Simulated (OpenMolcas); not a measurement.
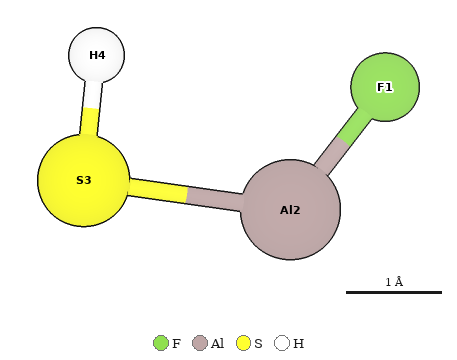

Fig. 1: The input geometry (ball-and-stick view, seen at a tilt; atoms are numbered from 1 in the order of the input). Sticks mark near contacts.

**Property calculation of AlHSF (part 1 of 2)**

The run: property calculation of AlHSF, multiplicity 2. Method and program: B3P86/cc-pVDZ-DK, UKS, BSS (OpenMolcas 26.06).

The geometry comes from this level: GFN2-xTB.

Log
```
--- Start Module: gateway ---

                                              &GATEWAY

                       available to each process: 1.9 GB of memory, 1 thread

++    Symmetry information:
      ---------------------

                    Character Table for C1

                             E
                    a        1  x, y, xy, Rz, z, xz, Ry, yz, Rx, I
--

++    Basis set information:
      ----------------------

      Basis set label: F.CC-PVDZ-DK.........

      Electronic valence basis set:
      ------------------
      Associated Effective Charge   9.000000 au
      Associated Actual Charge      9.000000 au
      Nuclear Model: Point charge

      Shell  nPrim  nBasis  Cartesian Spherical Contaminant
         s       9       3        X
         p       4       2        X
         d       1       1                 X

      Basis set label: AL.CC-PVDZ-DK.........

      Electronic valence basis set:
      ------------------
      Associated Effective Charge  13.000000 au
      Associated Actual Charge     13.000000 au
      Nuclear Model: Point charge

      Shell  nPrim  nBasis  Cartesian Spherical Contaminant
         s      12       4        X
         p       8       3        X
         d       1       1                 X

      Basis set label: S.CC-PVDZ-DK.........

      Electronic valence basis set:
      ------------------
      Associated Effective Charge  16.000000 au
      Associated Actual Charge     16.000000 au
      Nuclear Model: Point charge

      Shell  nPrim  nBasis  Cartesian Spherical Contaminant
         s      12       4        X
         p       8       3        X
         d       1       1                 X

      Basis set label: H.CC-PVDZ-DK.........

      Electronic valence basis set:
      ------------------
      Associated Effective Charge   1.000000 au
      Associated Actual Charge      1.000000 au
      Nuclear Model: Point charge

      Shell  nPrim  nBasis  Cartesian Spherical Contaminant
         s       4       2        X
         p       1       1        X
--

++    Molecular structure info:
      -------------------------

                    ************************************************
                    **** Cartesian Coordinates / bohr, angstrom ****
                    ************************************************

     Center  Label                x              y              z                     x              y              z
        1      F1              -3.211060      -0.565822       1.555793             -1.699220      -0.299420       0.823290
        2      AL2             -1.173596       1.664924       0.726486             -0.621040       0.881040       0.384440
        3      S3               2.472064       0.673744      -1.185161              1.308160       0.356530      -0.627160
        4      H4               1.912573      -1.772847      -1.097137              1.012090      -0.938150      -0.580580

                    ***************************************
                    *    InterNuclear Distances / bohr    *
                    ***************************************

               1 F1            2 AL2           3 S3            4 H4
    1 F1       0.000000
    2 AL2      3.132928        0.000000
    3 S3       6.430183        4.234108        0.000000
    4 H4       5.894622        4.966720        2.511291        0.000000

                    *******************************************
                    *    InterNuclear Distances / angstrom    *
                    *******************************************

               1 F1            2 AL2           3 S3            4 H4
    1 F1       0.000000
    2 AL2      1.657874        0.000000
    3 S3       3.402706        2.240593        0.000000
    4 H4       3.119299        2.628275        1.328918        0.000000
--

            Nuclear Potential Energy            119.37997335 au

--- Stop Module: gateway /rc=_RC_ALL_IS_WELL_ ---

--- Start Module: seward ---

                                              &SEWARD

                       available to each process: 1.9 GB of memory, 1 thread

 ###############################################################################
 ###    WARNING:  EXPERT option is ON!                                       ###
 ###############################################################################
               SEWARD will generate:
                  Multipole Moment integrals up to order  2
                  Kinetic Energy integrals
                  Nuclear Attraction integrals (point charge)
                  One-Electron Hamiltonian integrals
                  Velocity integrals
                  Relativistic BSS integrals
                  Orbital angular momentum around ( -0.1483   0.6830   0.1287 )
                  Velocity quadrupole around ( -0.1483   0.6830   0.1287 )
                  Cholesky decomposed two-electron repulsion integrals
                   - CD Threshold:   1.00E-08

                   Integrals are discarded if absolute value <: 1.00E-40
                   Integral cutoff threshold is set to       <: 1.00E-40

            Nuclear Potential Energy            119.37997335 au

      Basis set specifications :
      Symmetry species         a
      Basis functions           55

--- Stop Module: seward /rc=_RC_ALL_IS_WELL_ ---
--- Module seward spent 1 second ---

--- Start Module: scf ---

                                                &SCF

                       available to each process: 1.9 GB of memory, 1 thread

++    Input section:
      --------------

      Header of the integral files:

      Cartesian coordinates in angstrom:
      -----------------------------------------------------
      No.  Label        X            Y            Z
      -----------------------------------------------------
       1   F1        -1.69922000  -0.29942000   0.82329000
       2   AL2       -0.62104000   0.88104000   0.38444000
       3   S3         1.30816000   0.35653000  -0.62716000
       4   H4         1.01209000  -0.93815000  -0.58058000
      -----------------------------------------------------
      Nuclear repulsion energy =  119.37997335
--

++    Orbital specifications:
      -----------------------

      Symmetry species               1
                                     a
      Frozen orbitals                0
      Occupied orbitals alpha       20
      Occupied orbitals beta        19
      Secondary orbitals alpha      35
      Secondary orbitals beta       36
      Deleted orbitals               0
      Total number of orbitals      55
      Number of basis functions     55
--

      Molecular charge                           0.000

      Numerical integration parameters
      --------------------------------
      Radial quadrature type:                         MHL
      Size of radial grid:                            75
      Lebedev angular grid:                           29
      Angular grid pruned with the crowding factor:  3.00E+00
                                 and fading factor:  6.00E+00
      Screening threshold for integral computation:   1.00E-11
      Radial quadrature accuracy:                     1.00E-25
      Maximum batch size:                             128
      AO values are stored on disk
      The same grid will be used for all iterations.

      DFT functional specifications
      -----------------------------
      Using Libxc version: 6.2.2
      Please cite the following reference:
      S. Lehtola, C. Steigemann, M. J.T. Oliveira, and M. A.L. Marques.,  SoftwareX 7, 1–5 (2018) doi:10.1016/j.softx.2017.11.002

      * B3P86
        - Defined through Gaussian implementation. doi:

++    Optimization specifications:
      ----------------------------

      SCF Algorithm: LK-Cholesky USCF
      LK screening threshold:                     4.50E-02
      Local-Exchange (LK) algorithm.
       - the density matrix is decomposed
      The actual AO density is used
      Number of density matrices in core                 5
      Maximum number of NDDO SCF iterations            400
      Maximum number of HF SCF iterations              400
      Threshold for SCF energy change             1.00E-09
      Threshold for density matrix                1.00E-04
      Threshold for Fock matrix                   1.50E-04
      Threshold for linear dependence             1.00E-09
      Threshold at which DIIS is turned on        1.50E-01
      Maximum depth in the DIIS procedure                5
      Maximum depth in the BFGS Hessian update          30
      Threshold at which QNR/C2DIIS is turned on  7.50E-02
      Threshold for Norm(delta) (QNR/C2DIIS)      1.00E-03
      All orbitals punched on: UHFORB
--

      Input vectors read from INPORB
      Orbital file label: *Guess orbitals

++ Convergence information
                               UHF [...]      iterations: Energy and convergence statistics

Iter     Tot. [...]      One-elec.       Two-elec.     Energy      Max Dij or  Max Fij      DNorm      TNorm      AccCon     Time
         Energy          Energy          Energy        Change      Delta Norm                                                in Sec.
   1  -742.610200473 -1312.025692321   450.035518497   0.00E+00    6.38E-01*   1.77E-01*    9.10E+00   1.45E+02   None         0.
   2  -742.164638262 -1308.335990089   446.791378474   4.46E-01*   1.75E-01*   8.65E-02*    1.10E+01   1.44E+02   EDIIS        0.
   3  -742.840914188 -1312.892774386   450.671886846  -6.76E-01*   7.45E-02*   2.47E-02*    1.01E+01   1.45E+02   EDIIS        0.
   4  -742.844807433 -1311.866672464   449.641891679  -3.89E-03*   2.01E-02*   1.22E-02*    9.72E+00   1.45E+02   c2DIIS       0.
   5  -742.851797584 -1312.080932769   449.849161832  -6.99E-03*   6.14E-02*   3.38E-03*    9.85E+00   1.45E+02   QNRc2DIIS    0.
   6  -742.851691152 -1312.329158291   450.097493787   1.06E-04*   3.43E-02*   4.28E-03*    9.86E+00   1.45E+02   QNRc2DIIS    0.
   7  -742.851971179 -1312.207619151   449.975674620  -2.80E-04*   3.00E-03*   4.53E-04*    9.86E+00   1.45E+02   QNRc2DIIS    0.
   8  -742.851970703 -1312.185355714   449.953411659   4.77E-07*   1.80E-03*   5.88E-04*    9.86E+00   1.45E+02   QNRc2DIIS    0.
   9  -742.851972032 -1312.195953288   449.964007904  -1.33E-06*   3.13E-04    5.35E-05     9.86E+00   1.45E+02   QNRc2DIIS    0.
  10  -742.851972054 -1312.197329794   449.965384388  -2.19E-08*   8.39E-05    7.14E-06     9.86E+00   1.45E+02   QNRc2DIIS    0.
  11  -742.851972055 -1312.197220821   449.965275414  -1.11E-09*   2.11E-05    5.61E-06     9.86E+00   1.45E+02   QNRc2DIIS    0.
  12  -742.851972055 -1312.197150814   449.965205406  -1.13E-10    7.18E-06    7.46E-07     9.86E+00   1.45E+02   QNRc2DIIS    0.

       Convergence after  12 Iterations
--

 *****************************************************************************************************************************
 *                                             SCF/KS-DFT Program, Final results                                             *
 *                                                       Final Results                                                       *
 *****************************************************************************************************************************

::    Total KS-DFT energy                            -742.8519720552
      One-electron energy                           -1312.1971508136
      Two-electron energy                             449.9652054064
      Nuclear repulsion energy                        119.3799733521
      Kinetic energy (interpolated)                   750.7230298826
      Virial theorem                                    0.9895153638
      Total spin, S(S+1)                                0.7522712393
      Total spin, S                                     0.5011349756
      Max non-diagonal density matrix element           0.0000022332
      Max non-diagonal Fock matrix element              0.0000002507

      All orbitals with orbital energies smaller than  E(LUMO)+0.5 are printed

++    Molecular orbitals:
      -------------------

      Title: UKS-DFT orbitals (alpha)

      Molecular orbitals for symmetry species 1: a

      Basis set list:
        1 F1     1s                 12 F1     *d0                23 AL2    3py                34 S3     2s                 45 S3     *pz
        2 F1     2s                 13 F1     *d1+               24 AL2    *py                35 S3     3s                 46 S3     *d2-
        3 F1     *s                 14 F1     *d2+               25 AL2    2pz                36 S3     *s                 47 S3     *d1-
        4 F1     2px                15 AL2    1s                 26 AL2    3pz                37 S3     2px                48 S3     *d0
        5 F1     *px                16 AL2    2s                 27 AL2    *pz                38 S3     3px                49 S3     *d1+
        6 F1     2py                17 AL2    3s                 28 AL2    *d2-               39 S3     *px                50 S3     *d2+
        7 F1     *py                18 AL2    *s                 29 AL2    *d1-               40 S3     2py                51 H4     1s
        8 F1     2pz                19 AL2    2px                30 AL2    *d0                41 S3     3py                52 H4     *s
        9 F1     *pz                20 AL2    3px                31 AL2    *d1+               42 S3     *py                53 H4     *px
       10 F1     *d2-               21 AL2    *px                32 AL2    *d2+               43 S3     2pz                54 H4     *py
       11 F1     *d1-               22 AL2    2py                33 S3     1s                 44 S3     3pz                55 H4     *pz

  Index Energy  Occupation Coefficients ...

    1  -89.1479    1.0000         33 S3     1s     ( 1.000),

    2  -56.2083    1.0000         15 AL2    1s     ( 1.000),

    3  -24.6927    1.0000          1 F1     1s     ( 1.002),

    4   -8.0024    1.0000         34 S3     2s     ( 1.011),

    5   -5.9119    1.0000         40 S3     2py    ( 0.970),

    6   -5.9093    1.0000         37 S3     2px    ( 0.875),

    7   -5.9043    1.0000         37 S3     2px    ( 0.450),    43 S3     2pz    ( 0.891),

    8   -4.2162    1.0000         16 AL2    2s     ( 1.007),

    9   -2.7461    1.0000         19 AL2    2px    ( 0.447),    25 AL2    2pz    ( 0.892),

   10   -2.7450    1.0000         22 AL2    2py    ( 0.993),

   11   -2.7430    1.0000         19 AL2    2px    ( 0.895),

   12   -1.1672    1.0000          2 F1     2s     ( 0.936),

   13   -0.7477    1.0000         35 S3     3s     ( 0.907),

   14   -0.4779    1.0000          4 F1     2px    ( 0.500),     6 F1     2py    ( 0.599),    17 AL2    3s     ( 0.623),

   15   -0.4319    1.0000         41 S3     3py    ( 0.684),    51 H4     1s     (-0.578),

   16   -0.4195    1.0000          4 F1     2px    (-0.523),     6 F1     2py    ( 0.650),

   17   -0.4177    1.0000          4 F1     2px    ( 0.409),     8 F1     2pz    ( 0.817),

   18   -0.3572    1.0000         17 AL2    3s     (-0.440),    38 S3     3px    ( 0.648),

   19   -0.2876    1.0000         38 S3     3px    ( 0.404),    44 S3     3pz    ( 0.802),

   20   -0.2337    1.0000         17 AL2    3s     ( 0.633),    23 AL2    3py    ( 0.728),    38 S3     3px    ( 0.394),

   21   -0.0625    0.0000         20 AL2    3px    ( 0.486),    26 AL2    3pz    ( 0.970),

   22   -0.0030    0.0000         17 AL2    3s     (-0.384),    23 AL2    3py    ( 0.512),    24 AL2    *py    ( 0.283),    36 S3     *s     (-0.336),
                                  51 H4     1s     ( 0.420),    52 H4     *s     ( 0.410),

   23    0.0176    0.0000         18 AL2    *s     ( 0.596),    36 S3     *s     (-0.750),    52 H4     *s     ( 0.575),

   24    0.0472    0.0000         17 AL2    3s     (-0.553),    20 AL2    3px    (-0.592),    21 AL2    *px    (-0.420),    41 S3     3py    ( 0.471),
                                  42 S3     *py    ( 0.552),    52 H4     *s     ( 0.826),

   25    0.1548    0.0000         17 AL2    3s     ( 2.826),    18 AL2    *s     (-3.269),

   26    0.1941    0.0000         26 AL2    3pz    (-2.090),    27 AL2    *pz    ( 2.317),

   27    0.2017    0.0000         20 AL2    3px    ( 1.750),    21 AL2    *px    (-1.905),    23 AL2    3py    (-1.448),    24 AL2    *py    ( 1.655),
                                  26 AL2    3pz    (-0.999),    27 AL2    *pz    ( 1.095),

   28    0.2225    0.0000         17 AL2    3s     (-0.768),    18 AL2    *s     ( 0.722),    20 AL2    3px    ( 0.807),    21 AL2    *px    (-1.233),

   29    0.2324    0.0000         26 AL2    3pz    ( 0.659),    27 AL2    *pz    (-0.846),    29 AL2    *d1-   ( 0.654),    30 AL2    *d0    ( 0.463),

   30    0.2716    0.0000         17 AL2    3s     ( 1.574),    18 AL2    *s     (-1.930),    23 AL2    3py    (-1.289),    24 AL2    *py    ( 1.663),

   31    0.2876    0.0000         20 AL2    3px    (-0.322),    26 AL2    3pz    (-0.634),    27 AL2    *pz    ( 0.565),    29 AL2    *d1-   ( 0.622),
                                  30 AL2    *d0    (-0.462),    31 AL2    *d1+   ( 0.504),    32 AL2    *d2+   ( 0.392),

   32    0.2972    0.0000         18 AL2    *s     (-1.010),    31 AL2    *d1+   ( 0.539),    32 AL2    *d2+   (-0.711),    36 S3     *s     ( 0.932),
                                  38 S3     3px    ( 0.578),    39 S3     *px    (-1.045),    45 S3     *pz    ( 0.562),    51 H4     1s     ( 0.705),
                                  52 H4     *s     (-0.825),

   33    0.3905    0.0000         18 AL2    *s     (-0.836),    23 AL2    3py    ( 0.798),    39 S3     *px    (-0.867),    51 H4     1s     (-0.944),
                                  52 H4     *s     ( 1.509),

--

      All orbitals with orbital energies smaller than  E(LUMO)+0.5 are printed

++    Molecular orbitals:
      -------------------

      Title: UKS-DFT orbitals (beta)

      Molecular orbitals for symmetry species 1: a
```

Run time: the OpenMolcas run behind this (4 atoms in its input) took 6.6 s (wall time) on one thread of Arm Neoverse V1. The command was `pymolcas run.inp > run.log`. The host was shared with other jobs, which can slow a run.
